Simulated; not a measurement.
# SnO₂ with one O vacancy: a line through an energy map

One line of a two-coordinate grid on SnO₂ with one O vacancy (11 atoms in the cell, cell charge +2): shift of O6 across the path, along a normal is varied, at path of O6 from its site (0) to the vacancy (1), 2.563 Å = −0.125.

Computed with an electronic-structure code (DFT PBEsol, scalar-relativistic, plane waves, PAW, unless a step's input says otherwise).

3 further runs of the same task are left out: 3 set aside as unsound or not needed.

**1. The system as given**

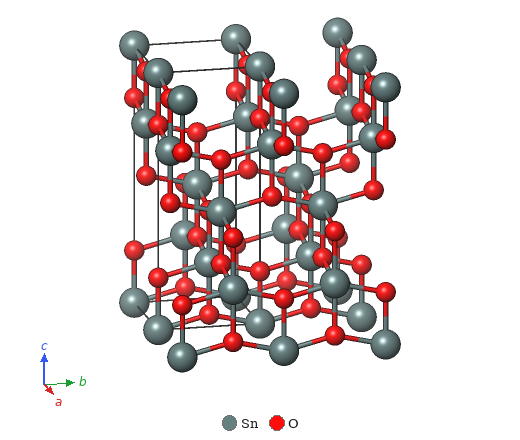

The starting structure, seen slightly off an axis (tin teal, oxygen red). 2×2×1 cells are drawn. Atoms on the faces are drawn again on the opposite ones. The cell drawn here is the conventional one.

As a file:

```
Sn O
1.0
    -2.00550    2.00550    5.12274
     2.00550   -2.00550    5.12274
     2.00550    2.00550   -5.12274
Sn O
2 4
Direct
  0.75000 0.25000 0.50000
  0.00000 0.00000 0.00000
  0.79708 0.79708 0.00000
  0.95292 0.45292 0.50000
  0.20292 0.20292 0.00000
  0.54708 0.04708 0.50000
```

It goes back to an entry of the Materials Project, which need not be the stable form.

It is the result of an earlier relaxation at this level (volume 13.74 Å³/atom; gap on the mesh: 1.55 eV).

**2. Plan of the line**

Atoms count from 1 in the order of the input.

An atom moved over a plane that holds its own site and a neighbouring vacancy.

The axes are (1) path of O6 from its site (0) to the vacancy (1), 2.563 Å: 11 values from −0.125 to 1.125; (2) shift of O6 across the path, along a normal: 9 values from −0.900 Å.

Nothing else is relaxed (all other atoms held at the sites of the perfect crystal). Points are written as (first, second).

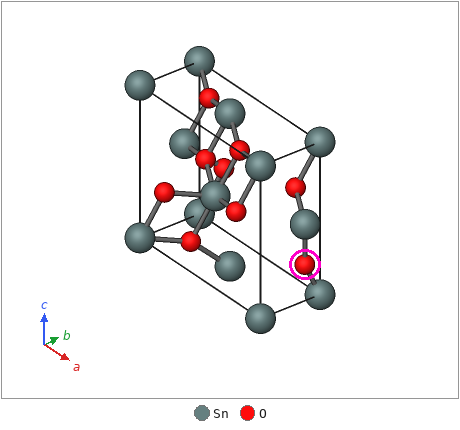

The geometry at (−0.125, −0.900 Å). Rings mark the moved atoms.

**3. Grid point (−0.125, −0.900 Å)**

Contents of input.yaml:

```yaml
crystal:
  lattice:
    - [-4.0109999453, -4.0109999453, 0.0]
    - [-4.0109999453, 4.0109999453, 0.0]
    - [2.0054999726, 2.0054999726, -5.1227446976]
  atoms:
    - { symbol: Sn, position: [1.0, 0.75, 0.5] }
    - { symbol: Sn, position: [0.5, 0.25, 0.5] }
    - { symbol: Sn, position: [0.5, 0.5, 0.0] }
    - { symbol: Sn, position: [0.0, 0.0, 0.0] }
    - { symbol: O, position: [0.2029187784, 0.0, 0.4058375568] }
    - { symbol: O, position: [0.9474534232, 0.8511279634, 0.1926509196] }
    - { symbol: O, position: [0.2970812216, 0.25, 0.0941624432] }
    - { symbol: O, position: [0.2970812216, 0.5, 0.5941624432] }
    - { symbol: O, position: [0.7970812216, 0.0, 0.5941624432] }
    - { symbol: O, position: [0.2029187784, 0.75, 0.9058375568] }
    - { symbol: O, position: [0.7029187784, 0.25, 0.9058375568] }
total_charge: 2
basis:
  ecutwfc: 420
kpoints:
  mp_grid: { grid: [6, 4, 6] }
hamiltonian:
  xc: pbesol
  pseudopotentials: { kind: paw, paw: { folder: soft_1 } }
scf:
  occupations: { method: gaussian, width: 0.05 }
output:
  forces: true
  stress: true
  eigenvalues: true
  write_density: true
  write_potential: true
  elf: true
  volumetric_format: npy
```

The run is started by

```console
dft run input.yaml --threads 4 --pin off --max-ram 8192MiB --backend cpu --events-out ev --progress --plain --runs-dir out
```

Log:

```text
Warning: <dir> the record states the generating functional pbe (its physics header spells it `PBE`), which answers neither for hamiltonian.xc's functional nor for the pbesol family's — results may be inconsistent (PPs are generated against a specific XC)
Warning: <dir> the record states the generating functional pbe (its physics header spells it `PBE`), which answers neither for hamiltonian.xc's functional nor for the pbesol family's — results may be inconsistent (PPs are generated against a specific XC)
Warning: RAYON_NUM_THREADS=4 ignored (pool sized by the plan → 4); use --threads N
Engine: dft, x86_64-unknown-linux-gnu
Pseudopotentials: kind: paw
Pseudopotential: Sn, paw, valence charge 14, recommended cutoff 420 eV (normal), <dir>
Pseudopotential: O, paw, valence charge 6, recommended cutoff 420 eV (normal), <dir>
Functional definition: PBEsol
  exchange = pbesol_x
  correlation = pbesol_c
Crystal: 11 atoms, lattice volume = 164.831 Å³
Basis set: ecut = 420 eV, 3243 PW (Γ), exchange–correlation on 80×80×80 points (8 copies of the dense FFT grid, shifted against one another)
Bands: 59, of which v1, the nominal top of the filled ones, is band 48 counted from 1 (47 counted from 0)
Symmetry: 1 space group operations
Space group: P1 (ITA 1), of the structure as read, at distance tolerance 5.5e-5 Å
k-points: 76 of 144 (time reversal used)
Non-local potential: Sn, projectors of the file, l = 0: 2, l = 1: 2, l = 2: 2, l = 3: 1
Non-local potential: O, projectors of the file, l = 0: 2, l = 1: 2, l = 2: 1
PAW form: soft (Blöchl's): semilocal exchange-correlation on the pseudo side does not see the compensation charge
PAW frozen core: Sn, regenerated for the run's functional, and the local potential with it (the file was generated under x = pbe(κ = 0.804, μ = 0.2195149727645171), c = pbe(β = 0.06672455060314922))
PAW frozen core: O, regenerated for the run's functional, and the local potential with it (the file was generated under x = pbe(κ = 0.804, μ = 0.2195149727645171), c = pbe(β = 0.06672455060314922))
PAW one-centre angular grid: Sn, 590 points (default); XC on 64 Gauss nodes
PAW one-centre angular grid: O, 110 points (default); XC on 64 Gauss nodes
Initial density: superposition of atomic densities (chi_scale 0.1, normalization cell, long waves kept (reshape's long-wave potential 0.16 eV rms))
Initial wavefunctions: pseudopotential atomic-orbital guess
Functional: x = pbesol(κ = 0.804, μ = 0.12345679012345678), c = pbesol(β = 0.046)
SCF iter   1: F=—  HF=-27735.755617 eV  |F-HF|=—  |Δ(HF+E_count)|=         —  Δρ=1.04e-1  dr2=1.50e1  ethr=3.10e-3  ⟨swp⟩=6.0  Hψ=20408  notcnv=0  defer=32
preconditioner: auto → Resta (q_TF=auto, 2.493 Å⁻¹)  ε∞=3.1  [insulator: Δε(μ)=0.331 eV  Ē_g=19.747 eV  σ=0.050 eV  W_gap=1.00  n_scr=42 (ndim 8)  ℏωp=28.3 eV  f_vac=0.063  D(μ)=0.00/eV (n_scr^D=0)  ε∞_Penn≈3.1]
SCF iter   2: F=—  HF=-27731.157318 eV  |F-HF|=—  |Δ(HF+E_count)|=    4.60e0  Δρ=4.81e-2  dr2=3.22e0  ethr=3.10e-3  ⟨swp⟩=3.0  Hψ=9572  notcnv=0  defer=458
SCF iter   3: F=—  HF=-27730.530213 eV  |F-HF|=—  |Δ(HF+E_count)|=   6.27e-1  Δρ=3.65e-2  dr2=2.51e0  ethr=3.10e-3  ⟨swp⟩=3.5  Hψ=7538  notcnv=0  defer=458
SCF iter   4: F=—  HF=-27730.119620 eV  |F-HF|=—  |Δ(HF+E_count)|=   4.11e-1  Δρ=1.57e-2  dr2=5.48e-1  ethr=2.62e-3  ⟨swp⟩=2.1  Hψ=5735  notcnv=0  defer=471
SCF iter   5: F=—  HF=-27730.056626 eV  |F-HF|=—  |Δ(HF+E_count)|=   6.30e-2  Δρ=5.56e-3  dr2=6.43e-2  ethr=5.71e-4  ⟨swp⟩=2.1  Hψ=5586  notcnv=0  defer=471
SCF iter   6: F=—  HF=-27730.059847 eV  |F-HF|=—  |Δ(HF+E_count)|=   3.22e-3  Δρ=2.96e-3  dr2=1.47e-2  ethr=6.70e-5  ⟨swp⟩=2.3  Hψ=6436  notcnv=0  defer=447
SCF iter   7: F=—  HF=-27730.062177 eV  |F-HF|=—  |Δ(HF+E_count)|=   2.33e-3  Δρ=1.39e-3  dr2=3.94e-3  ethr=1.53e-5  ⟨swp⟩=1.9  Hψ=5646  notcnv=0  defer=440
SCF iter   8: F=—  HF=-27730.064880 eV  |F-HF|=—  |Δ(HF+E_count)|=   2.70e-3  Δρ=7.52e-4  dr2=1.04e-3  ethr=4.10e-6  ⟨swp⟩=2.0  Hψ=5706  notcnv=0  defer=439
SCF iter   9: F=—  HF=-27730.064996 eV  |F-HF|=—  |Δ(HF+E_count)|=   1.17e-4  Δρ=4.22e-4  dr2=3.50e-4  ethr=1.09e-6  ⟨swp⟩=2.0  Hψ=5128  notcnv=0  defer=439
SCF iter  10: F=—  HF=-27730.065014 eV  |F-HF|=—  |Δ(HF+E_count)|=   1.78e-5  Δρ=7.97e-5  dr2=9.06e-6  ethr=3.64e-7  ⟨swp⟩=1.8  Hψ=4409  notcnv=0  defer=439
SCF iter  11: F=—  HF=-27730.064941 eV  |F-HF|=—  |Δ(HF+E_count)|=   7.36e-5  Δρ=5.51e-5  dr2=4.40e-6  ethr=9.44e-9  ⟨swp⟩=2.0  Hψ=6086  notcnv=0  defer=439
SCF iter  12: F=—  HF=-27730.064942 eV  |F-HF|=—  |Δ(HF+E_count)|=   8.69e-7  Δρ=1.90e-5  dr2=5.56e-7  ethr=4.58e-9  ⟨swp⟩=2.0  Hψ=5761  notcnv=0  defer=439
SCF iter  13: F=-27730.064942 eV  HF=-27730.064942 eV  |F-HF|=3.06e-8  |Δ(HF+E_count)|=   4.61e-7  Δρ=7.33e-6  dr2=9.35e-8  ethr=1.04e-10  ⟨swp⟩=18.1  Hψ=39271  notcnv=0
SCF 1 converged in 13 iterations: F = -27730.064942 eV  dr2 = 9.35e-8
SCF converged after 13 iterations
Free energy (F): -27730.064942 eV
Harris-Foulkes:  -27730.064942 eV  (|F-HF|=3.06e-8)
Internal energy: -27730.064924 eV  (E = F + TS)
E sigma→0 (E₀):  -27730.064933 eV
Entropy (-TS):   -0.000018 eV (-0.002 meV/atom)
Fermi energy:    7.445674 eV
--- Per-component energies (eV) ---
  E_band       = -532.382680
  E_kinetic    = 1846.356997
  E_local      = -8144.120462  (includes V_loc(G=0)·N_el)
  E_nonlocal   = 960.420428
  E_hartree    = 3675.802479
  E_xc         = -973.024195
  E_vxc        = -930.719361  (∫ρ·V_xc dr)
  E_paw        = -18296.382082  (= ΣΔE_a)
  E_vpaw       = -1615.929812  (= ΣTr[D̂ρ^β])
  E_aug_tail   = 0.006805  (compensation charges beyond the density's cutoff)
  E_ewald      = -6800.511268
  E_core_change = 1.386374  (= ΣΔE_core)
  E_smearing   = -0.000018  (= −TS)
  E_closure    = -0.000000  (closes the sum)
  E_deformation_potential = 29.849473  (in the stress; not in F)
  Σ components = -27730.064942   (vs F -27730.064942, Δ=0.00e0)
--- Forces (eV/Å), atoms counted from 1 ---
  atom   1  Sn     3.92012051    -0.02129944    -7.47220753
  atom   2  Sn     0.51093289     0.04048622    -0.06047850
  atom   3  Sn     0.42720491     0.11132786     0.34027567
  atom   4  Sn   -19.90701239    -0.10730232    17.80764173
  atom   5  O     -2.99694692     0.00292134    -4.38134702
  atom   6  O     19.30525412     0.01057812    -6.70359282
  atom   7  O     -0.90248155    -0.01427573    -1.07181256
  atom   8  O     -0.10790976    -0.13371510     0.31892406
  atom   9  O      0.09061479     0.10980836     0.34899091
  atom  10  O     -0.04993812    -0.11222027     0.36709745
  atom  11  O     -0.28977715     0.11368643     0.50653892
  max |Σ_I F_I| component: 6.13e-5 eV/Å
--- Stress (GPa, compression-positive) ---
       35.494096      -0.021052     -23.357621
       -0.021052       1.765165      -0.047058
      -23.357620      -0.047058      34.501462
  P = ⅓ Tr σ = 23.9202 GPa (239.202 kbar)
--- Band table (eV; the first three rows and the last of 76) ---
  k-point 0: bands = ["-18.0256", "-14.3457", "-14.0728", "-13.8614", "-13.6516", "-13.5005", "-13.4137", "-13.3069", "-13.2687", "-13.2479", "-13.1951", "-13.1729", "-13.1518", "-13.1040", "-12.9562", "-12.9405", "-12.9034", "-12.7684", "-12.7415", "-12.6552", "-12.0928", "-10.4322", "-9.9890", "-9.8262", "-9.4154", "-8.5766", "-8.3558", "-2.5144", "-0.7974", "0.4112", "0.9532", "1.5172", "1.7556", "2.2963", "2.7194", "3.3702", "3.8673", "4.2352", "4.3004", "4.7326", "4.9846", "5.2343", "5.4707", "5.5480", "5.7733", "6.0467", "6.1123", "6.3066", "7.5360", "9.8494", "10.6901", "11.6142", "12.6984", "13.6447", "13.8682", "14.5775", "15.3930", "15.9909", "16.1497"]
  k-point 1: bands = ["-18.0263", "-14.3695", "-14.0620", "-13.8057", "-13.6789", "-13.5207", "-13.4056", "-13.3090", "-13.2542", "-13.2280", "-13.1945", "-13.1813", "-13.1448", "-13.0988", "-12.9581", "-12.9403", "-12.9035", "-12.7667", "-12.7384", "-12.6555", "-12.0864", "-10.5303", "-9.9871", "-9.8411", "-9.5017", "-8.6062", "-8.1673", "-2.4996", "-0.8136", "0.4143", "1.0090", "1.2232", "2.1034", "2.3162", "2.7064", "3.3102", "3.8587", "4.0332", "4.3974", "4.7110", "4.9037", "5.1830", "5.4994", "5.5603", "5.9398", "6.0378", "6.1853", "6.3600", "7.5688", "9.6521", "10.6569", "11.8173", "12.7173", "13.5746", "13.8070", "14.5945", "15.1519", "15.5543", "16.0901"]
  k-point 2: bands = ["-18.0275", "-14.4122", "-14.0134", "-13.7934", "-13.6590", "-13.5280", "-13.3893", "-13.3044", "-13.2727", "-13.2353", "-13.1956", "-13.1484", "-13.1407", "-13.0886", "-12.9575", "-12.9386", "-12.9135", "-12.7618", "-12.7313", "-12.6557", "-12.0339", "-10.7837", "-9.9879", "-9.8606", "-9.5912", "-8.5931", "-7.9248", "-2.4688", "-0.8447", "0.4263", "0.9170", "1.1855", "2.3484", "2.5151", "2.6123", "3.2134", "3.7932", "3.8409", "4.3217", "4.7208", "4.9662", "5.1133", "5.4783", "5.5465", "6.0294", "6.0613", "6.2079", "6.6769", "7.7276", "9.2200", "10.6430", "12.1123", "12.6148", "13.5568", "13.7712", "14.3306", "14.8040", "15.4657", "16.1058"]
  k-point 75: bands = ["-18.0283", "-14.3735", "-13.9675", "-13.7925", "-13.7265", "-13.5133", "-13.4589", "-13.3431", "-13.2614", "-13.2151", "-13.1990", "-13.1826", "-13.1433", "-13.0792", "-13.0095", "-12.9421", "-12.9079", "-12.7530", "-12.7393", "-12.6560", "-11.7871", "-10.5973", "-10.1733", "-9.8769", "-9.7622", "-8.6001", "-7.9770", "-2.0893", "-0.8137", "0.6251", "0.9010", "1.1443", "1.4571", "2.4141", "2.8042", "3.5378", "3.8377", "3.8620", "4.1081", "4.7665", "5.2421", "5.2902", "5.4283", "5.6332", "5.6775", "5.8567", "5.9570", "6.8269", "8.0137", "9.4008", "10.3696", "12.3905", "12.8330", "13.3058", "13.8422", "14.5466", "15.1422", "15.6071", "16.0282"]
```

Run time: 20 s. Hardware: 4 threads of Intel Xeon Platinum 8488C (Sapphire Rapids), shared host; peak memory 0.89 GiB.

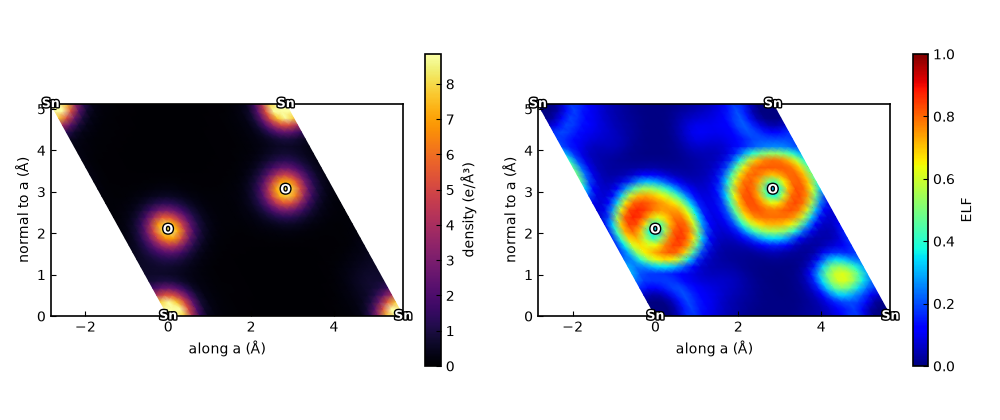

Density (left) and ELF (right) in a lattice plane of the grid's cell (edges 5.67 and 5.86 Å, at 0.000 of the third edge), which holds Sn and O. Only atoms in the plane are labelled; the density scale stops at 8.85 e/Å³. Both are smooth fields of the valence electrons: close to the nuclei they are not physical.

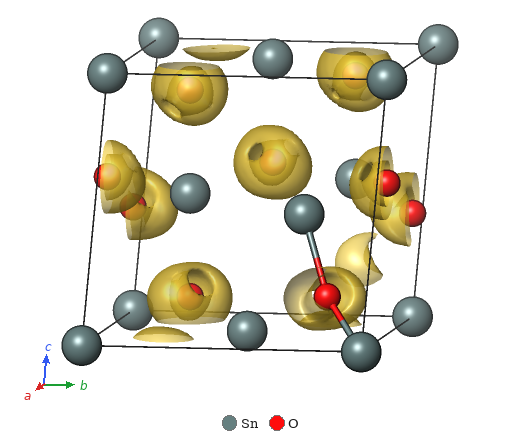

Surface of ELF = 0.77, drawn in one cell.

Outside the cores ELF peaks at 0.89 beside O, off the lines to its neighbours, 0.6 Å from O; 0.83 in the shell around O, 0.6 Å from O; 0.67 beside Sn, off the lines to its neighbours, 1.6 Å from Sn.

(Part 1 of 3 ends here.)
